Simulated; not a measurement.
## HfN: geometry relaxation (part 1 of 2)

- system: HfN (4 atoms in the cell)
- method: DFT r2SCAN, scalar-relativistic, plane waves, PAW, no spin polarisation

The structure derives from a Materials Project entry. It belongs to a series of runs on one base structure; here: cell sheared at random, sigma 0.03, atoms nudged by 0.01 A; relaxed back. Figures and captions count atoms from 1; the log counts them from 0 in places.

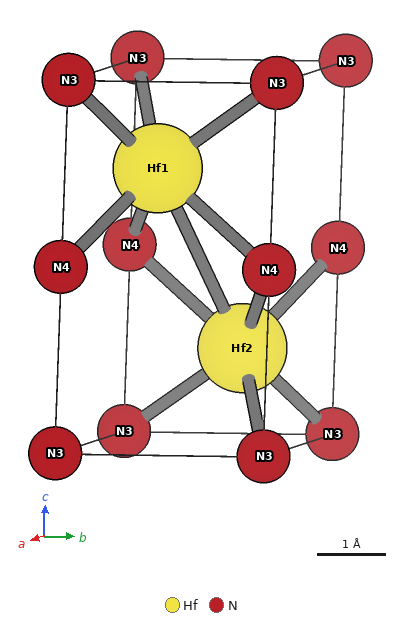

The structure as given in the input (ball-and-stick view of the cell of the calculation, seen slightly off an axis; atoms are numbered from 1 in the order of the input). An atom can appear more than once, as a periodic image.

Input file
```yaml
crystal:
  lattice:
    - [3.080986703, -0.0716444123, -0.1714714481]
    - [-1.6025392325, 2.7451366327, 0.0284739092]
    - [-0.2958605383, -0.1140853041, 5.5618442408]
  atoms:
    - { symbol: Hf, position: [0.6647601458, 0.3354284607, 0.7477865619] }
    - { symbol: Hf, position: [0.335763097, 0.6654999984, 0.2493912343] }
    - { symbol: "N", position: [-0.0017251317, 0.0017120018, 0.0017593668] }
    - { symbol: "N", position: [0.001201889, -0.0026404608, 0.501062837] }
basis:
  ecutwfc: 500
kpoints:
  mp_grid: { grid: [12, 12, 6] }
hamiltonian:
  xc: r2scan
scf:
  occupations: { method: gaussian, width: 0.15 }
output:
  forces: true
  stress: true
  eigenvalues: true
relax:
  adjacent_minimum: "off"
  f_tol: 0.01
  max_steps: 80
  cell: { stress_tol: 0.1 }
```

Launched with:
```bash
dft run input.yaml --threads 2 --pin off --max-ram 5120MiB --backend cpu --events-out ev --progress --plain --runs-dir out
```

Log
```
Engine: dft, x86_64-unknown-linux-gnu
Pseudopotentials: kind: paw
Pseudopotential: Hf, paw, valence charge 26, recommended cutoff 500 eV (meta_gga), Hf.paw
Pseudopotential: N, paw, valence charge 5, recommended cutoff 500 eV (meta_gga), N.paw
Functional definition: r2SCAN
  parameter k0 = 0.174
  parameter k1 = 0.065
  parameter a1 = 4.9479
  exchange = r2scan_x(k0 = k0, k1 = k1, a1 = a1)
  correlation = r2scan_c
Crystal: 4 atoms, lattice volume = 46.242 Å³
Basis set: ecut = 500 eV, 1177 PW (Γ), exchange–correlation on 96×96×180 points (64 copies of the dense FFT grid, shifted against one another)
Bands: 38, of which v1, the nominal top of the filled ones, is band 31 counted from 1 (30 counted from 0)
Symmetry: 1 space group operations
Space group: P1 (ITA 1), of the structure as read, at distance tolerance 3.6e-5 Å
k-points: 436 of 864 (time reversal used)
Non-local potential: Hf, projectors of the file, l = 0: 3, l = 1: 2, l = 2: 2, l = 3: 3
Non-local potential: N, projectors of the file, l = 0: 2, l = 1: 2, l = 2: 1
PAW form: soft (Blöchl's): semilocal exchange-correlation on the pseudo side does not see the compensation charge
PAW frozen core: Hf, regenerated for the run's functional (the file was generated under x = pbe(κ = 0.804, μ = 0.2195149727645171), c = pbe(β = 0.06672455060314922))
PAW frozen core: N, regenerated for the run's functional (the file was generated under x = pbe(κ = 0.804, μ = 0.2195149727645171), c = pbe(β = 0.06672455060314922))
PAW one-centre angular grid: Hf, 974 points (default); XC on 160 Gauss nodes
PAW one-centre angular grid: N, 302 points (default); XC on 160 Gauss nodes
Initial density: superposition of atomic densities (neutral atoms: chi_scale 0, normalization atom), corrected by the library's trained network
Initial wavefunctions: pseudopotential atomic-orbital guess
Functional: x = r2scan, c = r2scan; τ floored in thin density (d = 2e-4 eV/Å³)
SCF iter   1: F=—  HF=-32242.702569 eV  |F-HF|=—  |Δ(HF+E_count)|=         —  Δρ=1.32e-2  dr2=6.49e-2  dr2_τ=2.88e-1  ethr=1.77e-3  ⟨swp⟩=4.9  Hψ=53129  notcnv=0  defer=2
preconditioner: auto → Kerker (q_TF=auto, 2.865 Å⁻¹)  [metal: Δε(μ)=0.022 eV  Ē_g=19.293 eV  σ=0.150 eV  W_gap=0.08  n_scr=22 (ndim 8)  ℏωp=41.6 eV  f_vac=0.000  D(μ)=0.86/eV (n_scr^D=2)]
SCF iter   2: F=—  HF=-32242.826690 eV  |F-HF|=—  |Δ(HF+E_count)|=   1.24e-1  Δρ=8.14e-3  dr2=3.10e-2  dr2_τ=2.07e-3  ethr=1.05e-4  ⟨swp⟩=2.0  Hψ=35849  notcnv=0  defer=775
SCF iter   3: F=—  HF=-32242.823107 eV  |F-HF|=—  |Δ(HF+E_count)|=   3.58e-3  Δρ=5.24e-3  dr2=9.52e-3  dr2_τ=7.75e-4  ethr=5.00e-5  ⟨swp⟩=2.0  Hψ=24476  notcnv=0  defer=775
SCF iter   4: F=—  HF=-32242.823443 eV  |F-HF|=—  |Δ(HF+E_count)|=   3.36e-4  Δρ=2.41e-3  dr2=2.74e-3  dr2_τ=1.12e-4  ethr=1.54e-5  ⟨swp⟩=1.0  Hψ=15856  notcnv=0  defer=775
SCF iter   5: F=—  HF=-32242.823311 eV  |F-HF|=—  |Δ(HF+E_count)|=   1.32e-4  Δρ=5.10e-4  dr2=1.46e-4  dr2_τ=5.05e-6  ethr=4.42e-6  ⟨swp⟩=2.0  Hψ=25816  notcnv=0  defer=775
SCF iter   6: F=—  HF=-32242.823340 eV  |F-HF|=—  |Δ(HF+E_count)|=   2.86e-5  Δρ=1.71e-4  dr2=1.82e-5  dr2_τ=9.29e-7  ethr=2.36e-7  ⟨swp⟩=2.0  Hψ=27236  notcnv=0  defer=775
SCF iter   7: F=—  HF=-32242.823338 eV  |F-HF|=—  |Δ(HF+E_count)|=   1.53e-6  Δρ=4.63e-5  dr2=1.23e-6  dr2_τ=1.67e-7  ethr=2.94e-8  ⟨swp⟩=2.0  Hψ=26017  notcnv=0  defer=775
SCF iter   8: F=—  HF=-32242.823338 eV  |F-HF|=—  |Δ(HF+E_count)|=   4.71e-7  Δρ=2.03e-5  dr2=1.86e-7  dr2_τ=3.00e-8  ethr=1.98e-9  ⟨swp⟩=2.0  Hψ=29345  notcnv=0  defer=775
SCF iter   9: F=-32242.823338 eV  HF=-32242.823338 eV  |F-HF|=8.49e-9  |Δ(HF+E_count)|=   1.33e-8  Δρ=8.99e-6  dr2=3.39e-8  dr2_τ=1.33e-9  ethr=1.61e-10  ⟨swp⟩=9.0  Hψ=70077  notcnv=0
SCF 1 converged in 9 iterations: F = -32242.823338 eV  dr2 = 3.39e-8
  greatest PAW one-centre occupation: 0.998 electrons in one spin orbital (limit 2), on the Hf atom at site 1 (counted from 0), in its partial waves of l = 3
relax step   1: F+E_penalty+E_count = -32242.82333797 eV  Δ(F+E_penalty+E_count) = +0.000e0 eV  max|allowed force component| = 4.515e-1 eV/Å  Δτ_max = 0.0000 Å  P = +5.601 GPa  Ω = 46.242 Å³  (9 SCF iters, dr2 threshold 1.00e-7 eV, accepted)
Crystal: 4 atoms, lattice volume = 46.865 Å³
Basis set: ecut = 500 eV, 1191 PW (Γ), exchange–correlation on 96×96×180 points (64 copies of the dense FFT grid, shifted against one another)
Initial density: handed on by an earlier stage of this run
Initial wavefunctions: those handed on with the density
iter 1 solved again at ethr=4.29e-5 eV; its pass at ethr=3.10e-3 eV (dr2=2.66e-2 eV) is discarded
SCF iter   1: F=—  HF=-32243.004817 eV  |F-HF|=—  |Δ(HF+E_count)|=         —  Δρ=1.00e-2  dr2=2.84e-2  dr2_τ=2.08e-1  ethr=4.29e-5  ⟨swp⟩=2.0  Hψ=101151  notcnv=0
preconditioner: auto → Kerker (q_TF=auto, 2.859 Å⁻¹)  [metal: Δε(μ)=0.005 eV  Ē_g=19.072 eV  σ=0.150 eV  W_gap=0.02  n_scr=22 (ndim 8)  ℏωp=41.3 eV  f_vac=0.000  D(μ)=0.89/eV (n_scr^D=2)]
SCF iter   2: F=—  HF=-32243.106430 eV  |F-HF|=—  |Δ(HF+E_count)|=   1.02e-1  Δρ=5.71e-3  dr2=8.96e-3  dr2_τ=5.52e-4  ethr=4.29e-5  ⟨swp⟩=2.0  Hψ=30990  notcnv=0
SCF iter   3: F=—  HF=-32243.106054 eV  |F-HF|=—  |Δ(HF+E_count)|=   3.76e-4  Δρ=1.74e-3  dr2=1.36e-3  dr2_τ=1.85e-4  ethr=1.44e-5  ⟨swp⟩=2.0  Hψ=28295  notcnv=0
SCF iter   4: F=—  HF=-32243.106094 eV  |F-HF|=—  |Δ(HF+E_count)|=   4.00e-5  Δρ=8.57e-4  dr2=3.12e-4  dr2_τ=1.80e-5  ethr=2.20e-6  ⟨swp⟩=2.0  Hψ=26071  notcnv=0
SCF iter   5: F=—  HF=-32243.106167 eV  |F-HF|=—  |Δ(HF+E_count)|=   7.23e-5  Δρ=4.02e-4  dr2=6.64e-5  dr2_τ=4.07e-6  ethr=5.03e-7  ⟨swp⟩=2.0  Hψ=28443  notcnv=0
SCF iter   6: F=—  HF=-32243.106182 eV  |F-HF|=—  |Δ(HF+E_count)|=   1.50e-5  Δρ=8.89e-5  dr2=6.55e-6  dr2_τ=2.11e-7  ethr=1.07e-7  ⟨swp⟩=2.0  Hψ=28654  notcnv=0
SCF iter   7: F=—  HF=-32243.106182 eV  |F-HF|=—  |Δ(HF+E_count)|=   3.67e-7  Δρ=5.16e-5  dr2=2.15e-6  dr2_τ=1.15e-7  ethr=1.06e-8  ⟨swp⟩=2.1  Hψ=29434  notcnv=0
SCF iter   8: F=—  HF=-32243.106181 eV  |F-HF|=—  |Δ(HF+E_count)|=   9.43e-7  Δρ=2.52e-5  dr2=4.33e-7  dr2_τ=2.13e-8  ethr=3.47e-9  ⟨swp⟩=2.0  Hψ=30027  notcnv=0
SCF iter   9: F=-32243.106181 eV  HF=-32243.106181 eV  |F-HF|=2.51e-8  |Δ(HF+E_count)|=   3.12e-9  Δρ=6.47e-6  dr2=4.30e-8  dr2_τ=3.76e-9  ethr=6.45e-10  ⟨swp⟩=6.7  Hψ=85676  notcnv=0
SCF 2 converged in 9 iterations: F = -32243.106181 eV  dr2 = 4.30e-8
  greatest PAW one-centre occupation: 0.998 electrons in one spin orbital (limit 2), on the Hf atom at site 0 (counted from 0), in its partial waves of l = 3
relax step   2: F+E_penalty+E_count = -32243.10618112 eV  Δ(F+E_penalty+E_count) = -2.828e-1 eV  max|allowed force component| = 4.402e-1 eV/Å  Δτ_max = 0.0219 Å  P = -0.792 GPa  Ω = 46.865 Å³  energy of the carried Pulay correction = -1.744e-4 eV  (9 SCF iters, dr2 threshold 4.00e-7 eV, accepted)
Crystal: 4 atoms, lattice volume = 46.213 Å³
Basis set: ecut = 500 eV, 1149 PW (Γ), exchange–correlation on 96×96×180 points (64 copies of the dense FFT grid, shifted against one another)
iter 1 solved again at ethr=3.25e-5 eV; its pass at ethr=3.10e-3 eV (dr2=2.01e-2 eV) is discarded
SCF iter   1: F=—  HF=-32243.148206 eV  |F-HF|=—  |Δ(HF+E_count)|=         —  Δρ=8.06e-3  dr2=2.06e-2  dr2_τ=8.90e-2  ethr=3.25e-5  ⟨swp⟩=1.9  Hψ=102861  notcnv=0
preconditioner: auto → Kerker (q_TF=auto, 2.865 Å⁻¹)  [metal: Δε(μ)=0.006 eV  Ē_g=19.132 eV  σ=0.150 eV  W_gap=0.02  n_scr=22 (ndim 8)  ℏωp=41.6 eV  f_vac=0.000  D(μ)=0.74/eV (n_scr^D=2)]
SCF iter   2: F=—  HF=-32243.208068 eV  |F-HF|=—  |Δ(HF+E_count)|=   5.99e-2  Δρ=5.11e-3  dr2=7.76e-3  dr2_τ=1.97e-4  ethr=3.25e-5  ⟨swp⟩=2.0  Hψ=30120  notcnv=0
SCF iter   3: F=—  HF=-32243.206350 eV  |F-HF|=—  |Δ(HF+E_count)|=   1.72e-3  Δρ=1.43e-3  dr2=6.92e-4  dr2_τ=1.32e-4  ethr=1.25e-5  ⟨swp⟩=2.0  Hψ=29428  notcnv=0
SCF iter   4: F=—  HF=-32243.206442 eV  |F-HF|=—  |Δ(HF+E_count)|=   9.18e-5  Δρ=8.25e-4  dr2=1.76e-4  dr2_τ=1.37e-5  ethr=1.12e-6  ⟨swp⟩=2.0  Hψ=28110  notcnv=0
SCF iter   5: F=—  HF=-32243.206527 eV  |F-HF|=—  |Δ(HF+E_count)|=   8.54e-5  Δρ=4.11e-4  dr2=4.73e-5  dr2_τ=3.76e-6  ethr=2.83e-7  ⟨swp⟩=2.0  Hψ=27245  notcnv=0
SCF iter   6: F=—  HF=-32243.206540 eV  |F-HF|=—  |Δ(HF+E_count)|=   1.32e-5  Δρ=1.99e-4  dr2=1.22e-5  dr2_τ=1.23e-6  ethr=7.63e-8  ⟨swp⟩=2.0  Hψ=30080  notcnv=0
SCF iter   7: F=—  HF=-32243.206539 eV  |F-HF|=—  |Δ(HF+E_count)|=   6.36e-7  Δρ=5.93e-5  dr2=1.99e-6  dr2_τ=9.18e-8  ethr=1.96e-8  ⟨swp⟩=2.1  Hψ=30321  notcnv=0
SCF iter   8: F=-32243.206540 eV  HF=-32243.206540 eV  |F-HF|=5.37e-8  |Δ(HF+E_count)|=   1.90e-7  Δρ=1.64e-5  dr2=1.35e-7  dr2_τ=7.45e-9  ethr=6.45e-10  ⟨swp⟩=5.7  Hψ=99356  notcnv=0
SCF 3 converged in 8 iterations: F = -32243.206540 eV  dr2 = 1.35e-7
relax step   3: F+E_penalty+E_count = -32243.20653961 eV  Δ(F+E_penalty+E_count) = -1.004e-1 eV  max|allowed force component| = 2.760e-1 eV/Å  Δτ_max = 0.0099 Å  P = +1.611 GPa  Ω = 46.213 Å³  energy of the carried Pulay correction = +8.239e-6 eV  (8 SCF iters, dr2 threshold 4.00e-7 eV, accepted)
Crystal: 4 atoms, lattice volume = 46.445 Å³
Basis set: ecut = 500 eV, 1159 PW (Γ), exchange–correlation on 96×96×180 points (64 copies of the dense FFT grid, shifted against one another)
iter 1 solved again at ethr=6.79e-6 eV; its pass at ethr=3.10e-3 eV (dr2=4.21e-3 eV) is discarded
SCF iter   1: F=—  HF=-32243.185445 eV  |F-HF|=—  |Δ(HF+E_count)|=         —  Δρ=4.54e-3  dr2=4.15e-3  dr2_τ=7.94e-2  ethr=6.79e-6  ⟨swp⟩=2.0  Hψ=100504  notcnv=0
preconditioner: auto → Kerker (q_TF=auto, 2.863 Å⁻¹)  [metal: Δε(μ)=0.093 eV  Ē_g=19.127 eV  σ=0.150 eV  W_gap=0.32  n_scr=22 (ndim 8)  ℏωp=41.5 eV  f_vac=0.000  D(μ)=0.75/eV (n_scr^D=2)]
SCF iter   2: F=—  HF=-32243.222463 eV  |F-HF|=—  |Δ(HF+E_count)|=   3.70e-2  Δρ=2.52e-3  dr2=1.32e-3  dr2_τ=6.84e-5  ethr=6.69e-6  ⟨swp⟩=2.0  Hψ=30127  notcnv=0
SCF iter   3: F=—  HF=-32243.222238 eV  |F-HF|=—  |Δ(HF+E_count)|=   2.25e-4  Δρ=5.87e-4  dr2=1.44e-4  dr2_τ=1.82e-5  ethr=2.12e-6  ⟨swp⟩=2.0  Hψ=29125  notcnv=0
SCF iter   4: F=—  HF=-32243.222233 eV  |F-HF|=—  |Δ(HF+E_count)|=   5.02e-6  Δρ=2.90e-4  dr2=3.42e-5  dr2_τ=2.41e-6  ethr=2.32e-7  ⟨swp⟩=2.0  Hψ=29784  notcnv=0
SCF iter   5: F=—  HF=-32243.222240 eV  |F-HF|=—  |Δ(HF+E_count)|=   7.87e-6  Δρ=1.63e-4  dr2=1.00e-5  dr2_τ=7.43e-7  ethr=5.52e-8  ⟨swp⟩=2.0  Hψ=26251  notcnv=0
SCF iter   6: F=—  HF=-32243.222242 eV  |F-HF|=—  |Δ(HF+E_count)|=   1.74e-6  Δρ=8.62e-5  dr2=3.32e-6  dr2_τ=3.29e-7  ethr=1.61e-8  ⟨swp⟩=3.0  Hψ=36632  notcnv=0
SCF iter   7: F=—  HF=-32243.222242 eV  |F-HF|=—  |Δ(HF+E_count)|=   1.92e-7  Δρ=2.33e-5  dr2=4.05e-7  dr2_τ=1.04e-8  ethr=5.35e-9  ⟨swp⟩=2.1  Hψ=28458  notcnv=0
SCF iter   8: F=-32243.222242 eV  HF=-32243.222242 eV  |F-HF|=1.26e-8  |Δ(HF+E_count)|=   6.72e-9  Δρ=7.86e-6  dr2=3.30e-8  dr2_τ=2.50e-9  ethr=6.45e-10  ⟨swp⟩=7.0  Hψ=87427  notcnv=0
SCF 4 converged in 8 iterations: F = -32243.222242 eV  dr2 = 3.30e-8
relax step   4: F+E_penalty+E_count = -32243.22224196 eV  Δ(F+E_penalty+E_count) = -1.570e-2 eV  max|allowed force component| = 5.209e-3 eV/Å  Δτ_max = 0.0206 Å  P = +0.058 GPa  Ω = 46.445 Å³  energy of the carried Pulay correction = -5.699e-5 eV  (8 SCF iters, dr2 threshold 4.00e-7 eV, accepted)
Crystal: 4 atoms, lattice volume = 46.455 Å³
iter 1 solved again at ethr=1.19e-8 eV; its pass at ethr=3.10e-3 eV (dr2=7.36e-6 eV) is discarded
SCF iter   1: F=—  HF=-32243.222243 eV  |F-HF|=—  |Δ(HF+E_count)|=         —  Δρ=1.62e-4  dr2=6.85e-6  dr2_τ=7.13e-5  ethr=1.19e-8  ⟨swp⟩=3.4  Hψ=92548  notcnv=0
preconditioner: auto → Kerker (q_TF=auto, 2.863 Å⁻¹)  [metal: Δε(μ)=0.099 eV  Ē_g=19.124 eV  σ=0.150 eV  W_gap=0.34  n_scr=22 (ndim 8)  ℏωp=41.5 eV  f_vac=0.000  D(μ)=0.75/eV (n_scr^D=2)]
SCF iter   2: F=—  HF=-32243.222282 eV  |F-HF|=—  |Δ(HF+E_count)|=   3.95e-5  Δρ=9.10e-5  dr2=2.12e-6  dr2_τ=8.94e-8  ethr=1.10e-8  ⟨swp⟩=2.0  Hψ=30115  notcnv=0
SCF iter   3: F=—  HF=-32243.222282 eV  |F-HF|=—  |Δ(HF+E_count)|=   3.64e-7  Δρ=2.37e-5  dr2=2.68e-7  dr2_τ=3.17e-8  ethr=3.42e-9  ⟨swp⟩=2.0  Hψ=29602  notcnv=0
SCF iter   4: F=-32243.222282 eV  HF=-32243.222282 eV  |F-HF|=8.48e-10  |Δ(HF+E_count)|=   4.14e-9  Δρ=1.29e-5  dr2=6.83e-8  dr2_τ=4.25e-9  ethr=3.86e-10  ⟨swp⟩=7.1  Hψ=84128  notcnv=0
SCF 5 converged in 4 iterations: F = -32243.222282 eV  dr2 = 6.83e-8
relax step   5: F+E_penalty+E_count = -32243.22228192 eV  Δ(F+E_penalty+E_count) = -3.996e-5 eV  max|allowed force component| = 3.550e-4 eV/Å  Δτ_max = 0.0006 Å  P = -0.007 GPa  Ω = 46.455 Å³  energy of the carried Pulay correction = -6.004e-5 eV  (4 SCF iters, dr2 threshold 2.39e-7 eV, accepted)
Basis set: ecut = 500 eV, 1159 PW (Γ), exchange–correlation on 96×96×160 points (64 copies of the dense FFT grid, shifted against one another)
Initial wavefunctions: pseudopotential atomic-orbital guess (no wavefunctions were taken with the density)
iter 1 solved again at ethr=2.13e-8 eV; its pass at ethr=3.10e-3 eV (dr2=1.32e-5 eV) is discarded
SCF iter   1: F=—  HF=-32243.222640 eV  |F-HF|=—  |Δ(HF+E_count)|=         —  Δρ=1.69e-4  dr2=1.11e-6  dr2_τ=4.45e-6  ethr=2.13e-8  ⟨swp⟩=3.3  Hψ=100142  notcnv=0
preconditioner: auto → Kerker (q_TF=auto, 2.863 Å⁻¹)  [metal: Δε(μ)=0.100 eV  Ē_g=19.124 eV  σ=0.150 eV  W_gap=0.34  n_scr=22 (ndim 8)  ℏωp=41.5 eV  f_vac=0.000  D(μ)=0.75/eV (n_scr^D=2)]
SCF iter   2: F=—  HF=-32243.222647 eV  |F-HF|=—  |Δ(HF+E_count)|=   7.02e-6  Δρ=9.05e-5  dr2=3.42e-7  dr2_τ=5.07e-7  ethr=1.79e-9  ⟨swp⟩=2.0  Hψ=27093  notcnv=0
SCF iter   3: F=—  HF=-32243.222650 eV  |F-HF|=—  |Δ(HF+E_count)|=   2.82e-6  Δρ=1.20e-5  dr2=1.93e-8  dr2_τ=1.07e-8  ethr=5.52e-10  ⟨swp⟩=2.0  Hψ=28991  notcnv=0
SCF iter   4: F=—  HF=-32243.222650 eV  |F-HF|=—  |Δ(HF+E_count)|=  4.87e-10  Δρ=3.35e-6  dr2=5.23e-9  dr2_τ=7.90e-10  ethr=3.12e-11  ⟨swp⟩=2.0  Hψ=30111  notcnv=0
SCF iter   5: F=—  HF=-32243.222650 eV  |F-HF|=—  |Δ(HF+E_count)|=   3.39e-9  Δρ=1.33e-6  dr2=8.87e-10  dr2_τ=2.09e-10  ethr=8.44e-12  ⟨swp⟩=2.0  Hψ=28389  notcnv=0
SCF iter   6: F=-32243.222650 eV  HF=-32243.222650 eV  |F-HF|=1.16e-10  |Δ(HF+E_count)|=  3.82e-10  Δρ=6.12e-7  dr2=1.52e-10  dr2_τ=3.44e-11  ethr=1.00e-12  ⟨swp⟩=4.7  Hψ=61022  notcnv=0
SCF 6 converged in 6 iterations: F = -32243.222650 eV  dr2 = 1.52e-10
relax step   6: F+E_penalty+E_count = -32243.22264976 eV  Δ(F+E_penalty+E_count) = -3.678e-4 eV  max|allowed force component| = 4.115e-4 eV/Å  Δτ_max = 0.0000 Å  P = +0.014 GPa  Ω = 46.455 Å³  stress off target by 4.59e-2 GPa  SCF on the basis re-selected at this cell (its energy is not comparable with the rows above)  (6 SCF iters)
```

The r2SCAN cell relaxation behind this (4 atoms in its input) took 5.4 min (wall time) on 2 threads of Intel Xeon Platinum 8375C (Ice Lake), with a peak memory of 1.1 GiB. The host was shared with other jobs. The program was a development build.
